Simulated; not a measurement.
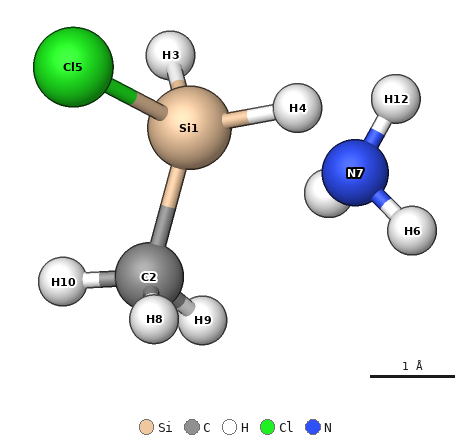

The structure (ball-and-stick view, seen at a tilt; atoms are numbered from 1 in the order of the input). Bond lengths as drawn: Cl–Si 2.10 Å, C–H 1.09 Å, C–Si 1.86 Å, H–N 1.01 Å and H–Si 1.48 Å.

## Run report: CH8ClNSi, single-point calculation

The run: single-point calculation of CH8ClNSi. Method and program: RKS PBE0-D4/def2-TZVPP.

The geometry is the reactant side of a reaction. The reaction was set up to form Si1–N7 and C2–H6 and to break Si1–C2 and H6–N7 (atoms counted from 1 in the order of the input); sticks are drawn by distance alone. The geometry comes from this level: PBE0-D4/def2-TZVP.

Log:
```
Functional definition: PBE0
  name "PBE0"
  cite "Adamo & Barone, J. Chem. Phys. 110, 6158 (1999) doi:10.1063/1.478522"
  cite "Perdew, Burke & Ernzerhof, Phys. Rev. Lett. 77, 3865 (1996) doi:10.1103/PhysRevLett.77.3865"
  parent pbe
  parameter a = 0.25
  parameter kappa = 0.804
  parameter beta = 0.06672455060314922
  exchange = (1 - a)*pbe_x(kappa = kappa, mu = beta*pi^2/3) + a*exact_x
  correlation = pbe_c(beta = beta)
1423 factors; their error is unknown
mean field evaluation 1: about -23040.9791 eV, gradient 7.0e1 eV
mean field evaluation 2: about -23034.6264 eV, gradient 8.3e1 eV
mean field evaluation 4: about -23050.6649 eV, gradient 3.7e0 eV
mean field evaluation 8: about -23050.6942 eV, gradient 3.3e-2 eV
mean field evaluation 16: about -23050.7399 eV, gradient 2.5e-5 eV
mean field -23050.73994524 eV, -847.0990686349 hartree, gradient 2.5e-5 eV, S^2 0.000000; 0 other end points of the search recorded, 0 dependent functions left out
reference -23050.73997796 eV, -847.0990698374 hartree; 26, 26 occupied and 232, 232 virtual orbitals, 1423 factors
Total energy: -23050.93448442 eV, -847.1062178178 hartree
```

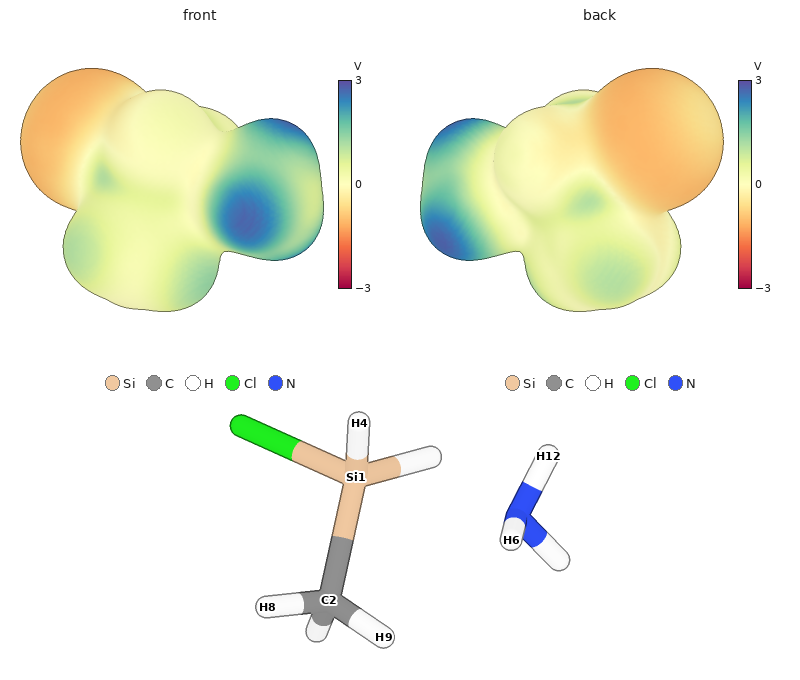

The molecular electrostatic potential painted on the density surface at 0.004 e/bohr³, seen at a tilt and from behind; the colour scale runs from red (negative) to blue (positive). The bare structure is drawn below in the same view. A positive charge is drawn to the negative regions and a negative charge to the positive ones.

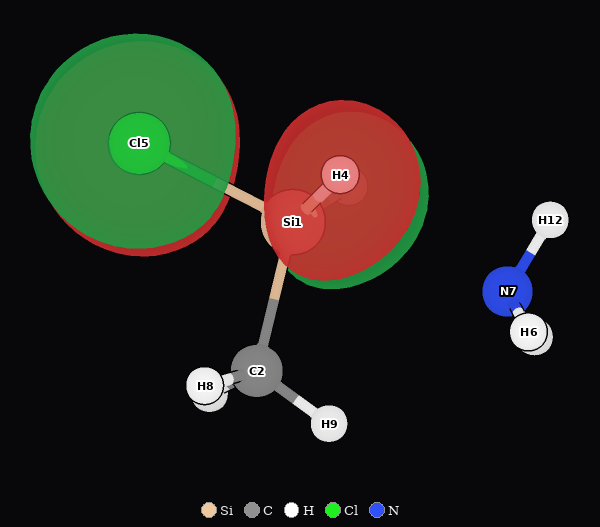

One frontier orbital at ±0.08 Å⁻³ᐟ² (green and red are the two phases), seen face on. The HOMO−1, at −8.07 eV.

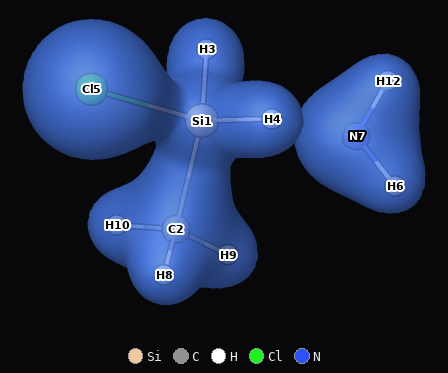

Isosurface of the electron density at 0.4 e/Å³ (blue), seen at a tilt. At this value the surface falls into two separate pieces. It is pinched off along the Si···N (2.75 Å) contacts. On the grid the lowest density along these lines, outside the cores, is 0.13 e/Å³ (Si···N, 2.75 Å), 0.84 e/Å³ (C–Si, 1.86 Å), 0.61 e/Å³ (Si–Cl, 2.10 Å) and 2.3 e/Å³ (N–H, 1.01 Å).

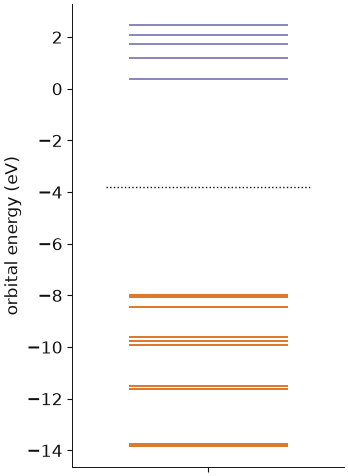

Orbital energies near the frontier; the dotted line parts filled from empty levels, and levels within 0.02 eV of each other stand side by side. Highest filled −8.00 eV, lowest empty 0.37 eV, 8.37 eV apart.

The run was set up as follows.

Input:
```yaml
crystal:
  periodic: [false, false, false]
  atoms:
    - {symbol: Si, position_ang: [-1.085591, -0.214169, -0.101402]}
    - {symbol: C, position_ang: [0.186331, -1.438973, 0.496122]}
    - {symbol: H, position_ang: [-0.983161, 0.168487, -1.526316]}
    - {symbol: H, position_ang: [-1.351375, 0.924521, 0.804109]}
    - {symbol: Cl, position_ang: [-2.885987, -1.293473, -0.035401]}
    - {symbol: H, position_ang: [1.505958, 1.761092, 0.524333]}
    - {symbol: N, position_ang: [1.022659, 1.535219, -0.337094]}
    - {symbol: H, position_ang: [-0.076252, -1.770829, 1.503266]}
    - {symbol: H, position_ang: [1.192868, -1.022876, 0.510974]}
    - {symbol: H, position_ang: [0.174058, -2.317523, -0.153030]}
    - {symbol: H, position_ang: [1.724024, 1.283707, -1.023675]}
    - {symbol: H, position_ang: [0.576370, 2.384817, -0.661887]}
basis:
  gaussian: {orbitals: def2-TZVPP}
hamiltonian: {xc: pbe0, dispersion: d4}
output: {orbitals: {seedname: orbitals}}
```

Command:
```bash
dft run in.yaml --threads 4 --pin off --events-out ev --progress --plain --max-ram 9574MiB
```

Summary:

```tsv
quantity	value
outcome	converged
total energy	−23050.9345 eV
mean-field energy	−23050.7400 eV
dispersion energy	−0.1945 eV
SCF solution under orbital rotations	stable
HOMO	−8.00 eV
LUMO	0.37 eV
hardware	4 threads of Arm Neoverse V2, 23 GiB of memory available, shared host
wall time	2.5 s (CPU time 9.1 s)
peak memory	0.64 GiB
```
